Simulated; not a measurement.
# H2Cl (doublet): one geometry, many settings at distance Cl1–H2 along a hydrogen transfer = 1.533 Å

What do other methods and options give for H2Cl (doublet) at this geometry, and how long do they take?

Program: an electronic-structure code, Gaussian basis. Level of theory: the settings change from run to run. These are calculated values, not measurements.

3 further runs of the same task are left out: 3 that didn't finish.

## Step 1: The geometry

The geometry derives from fragments relaxed apart (PBE0/def2-TZVP) and kept rigid, so it is no stationary point. A hydrogen atom is moved between rigid fragments.

3 atoms, charge 0, spin multiplicity 2.

Atoms are counted from 1 here; the program's logs count them from 0.

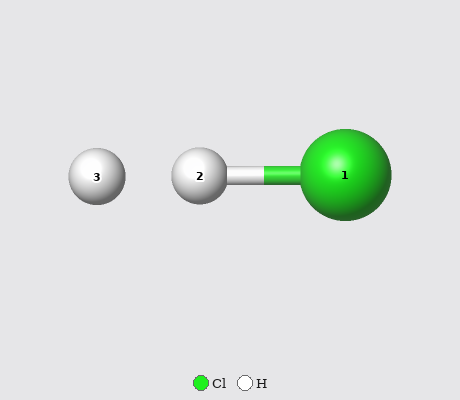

The geometry (chlorine green, hydrogen white); atoms are numbered from 1 in the order of the file.

## Step 2: MRCISD+Q(relaxed)(5,4)/6-31++G**

Contents of in.yaml:

```yaml
crystal:
  periodic: [false, false, false]
  atoms:
    - {symbol: Cl, position_ang: [0.000000, 0.000000, -1.383000]}
    - {symbol: H, position_ang: [0.000000, 0.000000, 0.150000]}
    - {symbol: H, position_ang: [0.000000, 0.000000, 1.233000]}
basis:
  gaussian: {orbitals: "6-31++G**"}
magnetization: {spin_polarized: false, initial_magnetization: 1}
correlation: {method: fic_mrcisd_q_relaxed, electrons: outside_noble_gas, active_space: {window: {electrons: 5, orbitals: 4}, states: [{multiplicity: 2, weights: [0.5, 0.5]}]}}
```

Run with:

```sh
$ dft run in.yaml --threads 1 --pin off --events-out ev --progress --plain --max-ram 2393MiB
```

What it wrote:

```text
Functional definition: HF
  name "HF"
  cite "Fock, Z. Phys. 61, 126 (1930) doi:10.1007/BF01340294"
  parent pbe
  exchange = exact_x
  correlation = 0
523 factors; integrals over basis functions are off by at most 2.2e-7 eV
mean field evaluation 1: about -12530.9421 eV, gradient 9.8e0 eV
mean field evaluation 2: about -12530.9455 eV, gradient 9.8e0 eV
mean field evaluation 4: about -12531.5707 eV, gradient 1.3e0 eV
mean field evaluation 8: about -12531.6235 eV, gradient 2.1e-1 eV
mean field evaluation 16: about -12526.8320 eV, gradient 2.6e1 eV
mean field evaluation 32: about -12531.6215 eV, gradient 3.1e-1 eV
mean field -12531.62478186 eV, -460.5287164929 hartree, gradient 1.7e-6 eV, S^2 0.750000; 3 other end points of the search recorded, 0 dependent functions left out
reference -12531.62478186 eV, -460.5287164929 hartree; 10, 9 occupied and 25, 26 virtual orbitals, 523 factors
state -12532.35849163 eV, -460.5556798295 hartree
state -12530.54354111 eV, -460.4889816285 hartree
contracted CI cycle   1: correlation -0.00000000 eV, -0.0000000000 hartree, residual 1.76e1 eV
contracted CI cycle   2: correlation -3.83357267 eV, -0.1408811970 hartree, residual 2.57e0 eV
contracted CI cycle   3: correlation -3.93096093 eV, -0.1444601495 hartree, residual 8.59e-1 eV
contracted CI cycle   4: correlation -3.94322270 eV, -0.1449107614 hartree, residual 2.49e-1 eV
contracted CI cycle   5: correlation -3.94425660 eV, -0.1449487564 hartree, residual 7.86e-2 eV
contracted CI cycle   6: correlation -3.94437268 eV, -0.1449530223 hartree, residual 3.32e-2 eV
contracted CI cycle   7: correlation -3.94439410 eV, -0.1449538098 hartree, residual 1.28e-2 eV
contracted CI cycle   8: correlation -3.94439698 eV, -0.1449539155 hartree, residual 4.81e-3 eV
contracted CI cycle   9: correlation -3.94439739 eV, -0.1449539303 hartree, residual 1.47e-3 eV
state -12532.35849163 eV, -460.5556798295 hartree; corrected -12536.52741559 eV, -460.7088849594 hartree
contracted CI cycle   1: correlation -0.00000000 eV, -0.0000000000 hartree, residual 1.76e1 eV
contracted CI cycle   2: correlation -3.85857194 eV, -0.1417999033 hartree, residual 2.44e0 eV
contracted CI cycle   3: correlation -3.94341055 eV, -0.1449176647 hartree, residual 7.51e-1 eV
contracted CI cycle   4: correlation -3.95144922 eV, -0.1452130803 hartree, residual 2.11e-1 eV
contracted CI cycle   5: correlation -3.95211089 eV, -0.1452373964 hartree, residual 8.99e-2 eV
contracted CI cycle   6: correlation -3.95222446 eV, -0.1452415700 hartree, residual 3.49e-2 eV
contracted CI cycle   7: correlation -3.95224265 eV, -0.1452422386 hartree, residual 1.20e-2 eV
contracted CI cycle   8: correlation -3.95224478 eV, -0.1452423168 hartree, residual 3.31e-3 eV
contracted CI cycle   9: correlation -3.95224495 eV, -0.1452423228 hartree, residual 9.37e-4 eV
state -12530.54354111 eV, -460.4889816285 hartree; corrected -12534.72155858 eV, -460.6425209383 hartree
Total energy: -12535.62448708 eV, -460.6757029489 hartree
```

Wall time 1.8 s (1 thread of Intel Xeon 6975P-C, shared host).

From the report: 12 determinants; active occupations (of the averaged states) 1.97, 1.50, 1.47, 0.06.

## Step 3: BCCD on ROHF/STO-3G

Contents of in.yaml:

```yaml
crystal:
  periodic: [false, false, false]
  atoms:
    - {symbol: Cl, position_ang: [0.000000, 0.000000, -1.383000]}
    - {symbol: H, position_ang: [0.000000, 0.000000, 0.150000]}
    - {symbol: H, position_ang: [0.000000, 0.000000, 1.233000]}
basis:
  gaussian: {orbitals: STO-3G}
magnetization: {spin_polarized: false, initial_magnetization: 1}
correlation: {method: bccd, electrons: outside_noble_gas}
scf: {lower_state_search: off}
```

The command is unchanged.

What it wrote:

```text
Functional definition: HF
  name "HF"
  cite "Fock, Z. Phys. 61, 126 (1930) doi:10.1007/BF01340294"
  parent pbe
  exchange = exact_x
  correlation = 0
these checks for a lower state are left out or cut short: stability, starts, cluster_reference, orbital_swaps, neighbouring_geometries, increment
115 factors; integrals over basis functions are off by at most 2.9e-5 eV
mean field evaluation 1: about -12396.1244 eV, gradient 9.3e0 eV
mean field evaluation 2: about -12396.1351 eV, gradient 9.3e0 eV
mean field evaluation 4: about -12397.0162 eV, gradient 6.4e-1 eV
mean field evaluation 8: about -12397.0273 eV, gradient 2.7e-2 eV
mean field -12397.02728410 eV, -455.5823496839 hartree, gradient 1.1e-6 eV, S^2 0.750000; 0 other end points of the search recorded, 0 dependent functions left out
5 core orbitals not correlated: weight in the atoms' cores, before any rotation towards them, 1.000 or more for the frozen orbitals, at most 0.000 for the correlated occupied ones
reference -12397.02728410 eV, -455.5823496839 hartree; 5, 4 occupied and 1, 2 virtual orbitals, 115 factors
second order -0.49926732 eV of doubles, -0.14206719 eV of singles
cycle   1  -0.92084521 eV  change   -2.7e-1 eV  update   5.9e-2
cycle   2  -1.07298967 eV  change   -1.5e-1 eV  update   3.0e-2
cycle   3  -1.07883667 eV  change   -5.8e-3 eV  update   1.2e-2
cycle   4  -1.08896596 eV  change   -1.0e-2 eV  update   5.4e-3
cycle   5  -1.09014563 eV  change   -1.2e-3 eV  update   9.0e-4
cycle   6  -1.08888909 eV  change    1.3e-3 eV  update   2.9e-4
cycle   7  -1.08883036 eV  change    5.9e-5 eV  update   1.3e-4
cycle   8  -1.08870668 eV  change    1.2e-4 eV  update   3.4e-5
cycle   9  -1.08867440 eV  change    3.2e-5 eV  update   6.8e-6
cycle  10  -1.08867953 eV  change   -5.1e-6 eV  update   1.7e-6
Total energy: -12398.11596363 eV, -455.6223579185 hartree
Checks for a lower state left out: stability, starts, cluster_reference, orbital_swaps, neighbouring_geometries, increment
```

Wall time 0.15 s (1 thread of Intel Xeon 6975P-C, shared host).

From the report: correlation -1.0887 eV; largest double amplitude 0.14.

## Step 4: NEVPT4(SD)(1,5)/6-31G*

Changes to in.yaml since step 3:

```diff
@@ -7,5 +7,4 @@
 basis:
-  gaussian: {orbitals: STO-3G}
+  gaussian: {orbitals: "6-31G*"}
 magnetization: {spin_polarized: false, initial_magnetization: 1}
-correlation: {method: bccd, electrons: outside_noble_gas}
-scf: {lower_state_search: off}
+correlation: {method: fic_nevpt4_sd, electrons: all, active_space: {window: {electrons: 1, orbitals: 5}, states: [{multiplicity: 2, weights: [1, 1, 0.5]}]}}
```

The command is unchanged.

What it wrote:

```text
Functional definition: HF
  name "HF"
  cite "Fock, Z. Phys. 61, 126 (1930) doi:10.1007/BF01340294"
  parent pbe
  exchange = exact_x
  correlation = 0
362 factors; integrals over basis functions are off by at most 9.0e-8 eV
mean field evaluation 1: about -12530.7201 eV, gradient 1.0e1 eV
mean field evaluation 2: about -12530.7220 eV, gradient 1.0e1 eV
mean field evaluation 4: about -12531.3633 eV, gradient 1.1e0 eV
mean field evaluation 8: about -12531.4024 eV, gradient 2.2e-1 eV
mean field evaluation 16: about -12529.7332 eV, gradient 2.6e0 eV
mean field evaluation 32: about -12529.7717 eV, gradient 6.0e-6 eV
mean field -12531.40429713 eV, -460.5206138286 hartree, gradient 1.4e-6 eV, S^2 0.750000; 3 other end points of the search recorded, 0 dependent functions left out
reference -12531.40429713 eV, -460.5206138286 hartree; 10, 9 occupied and 13, 14 virtual orbitals, 362 factors
state -12531.24121447 eV, -460.5146206514 hartree
state -12521.23987060 eV, -460.1470780433 hartree
state -12511.64430478 eV, -459.7944475036 hartree
state -12531.24121447 eV, -460.5146206514 hartree; corrected -12536.25555816 eV, -460.6988943832 hartree
state -12521.23987060 eV, -460.1470780433 hartree; corrected -12532.65960420 eV, -460.5667455127 hartree
state -12511.64430478 eV, -459.7944475036 hartree; corrected -12518.11134087 eV, -460.0321066964 hartree
WARN: 2 active orbitals are nearly empty or full. The corrections depend on them more than the energy does, and are more stable in an active space without them
WARN: the results are in doubt because a perturber of the state at -12521.23987060 eV, -460.1470780433 hartree has the amplitude 0.79; its orbitals belong in the active space
Total energy: -12531.18833312 eV, -460.5126772977 hartree
In doubt: a perturber of the state at -12521.23987060 eV, -460.1470780433 hartree has the amplitude 0.79; its orbitals belong in the active space
```

It took 1.4 s on 1 thread of Intel Xeon 6975P-C, shared host.

From the report: 3 determinants; active occupations (of the averaged states) 0.40, 0.40, 0.20, 0.00, 0.00. Mind the lines of doubt at the end of the log.

## Step 5: NEVPT2(3,6)/6-31G

Contents of in.yaml:

```yaml
crystal:
  periodic: [false, false, false]
  atoms:
    - {symbol: Cl, position_ang: [0.000000, 0.000000, -1.383000]}
    - {symbol: H, position_ang: [0.000000, 0.000000, 0.150000]}
    - {symbol: H, position_ang: [0.000000, 0.000000, 1.233000]}
basis:
  gaussian: {orbitals: 6-31G}
magnetization: {spin_polarized: false, initial_magnetization: 1}
correlation: {method: sc_nevpt2, electrons: outside_noble_gas, active_space: {window: {electrons: 3, orbitals: 6}}}
scf: {lower_state_search: light}
output: {forces: true}
```

Launched as before.

What it wrote:

```text
Functional definition: HF
  name "HF"
  cite "Fock, Z. Phys. 61, 126 (1930) doi:10.1007/BF01340294"
  parent pbe
  exchange = exact_x
  correlation = 0
204 factors; integrals over basis functions are off by at most 6.6e-4 eV
mean field evaluation 1: about -12530.4781 eV, gradient 9.8e0 eV
mean field evaluation 2: about -12530.4795 eV, gradient 9.8e0 eV
mean field evaluation 4: about -12531.0915 eV, gradient 8.7e-1 eV
mean field evaluation 8: about -12531.1147 eV, gradient 4.1e-3 eV
mean field evaluation 16: about -12529.5933 eV, gradient 3.6e-2 eV
mean field evaluation 32: about -12531.1146 eV, gradient 7.0e-7 eV
mean field -12531.11455200 eV, -460.5099658916 hartree, gradient 7.0e-7 eV, S^2 0.750000; 3 other end points of the search recorded, 0 dependent functions left out
reference -12531.11455200 eV, -460.5099658916 hartree; 10, 9 occupied and 7, 8 virtual orbitals, 204 factors
state -12532.16272751 eV, -460.5484856310 hartree
state -12532.16272751 eV, -460.5484856310 hartree; corrected -12533.05183362 eV, -460.5811596778 hartree
the calculation of the forces begins
Total energy: -12533.05183362 eV, -460.5811596778 hartree
Atom 0 at     0.000000     0.000000    -1.383000 Å, force     0.000000    -0.000000     0.247393 eV/Å
Atom 1 at     0.000000     0.000000     0.150000 Å, force    -0.000000     0.000000     0.726184 eV/Å
Atom 2 at     0.000000     0.000000     1.233000 Å, force     0.000000    -0.000000    -0.973577 eV/Å
Dipole moment:     0.000000    -0.000000     0.352575 e Å
```

Wall time 0.84 s (1 thread of Intel Xeon 6975P-C, shared host).

From the report: 90 determinants; active occupations 1.95, 1.00, 0.05, 0.00, 0.00, 0.00.

(Continued in part 2 of 2.)
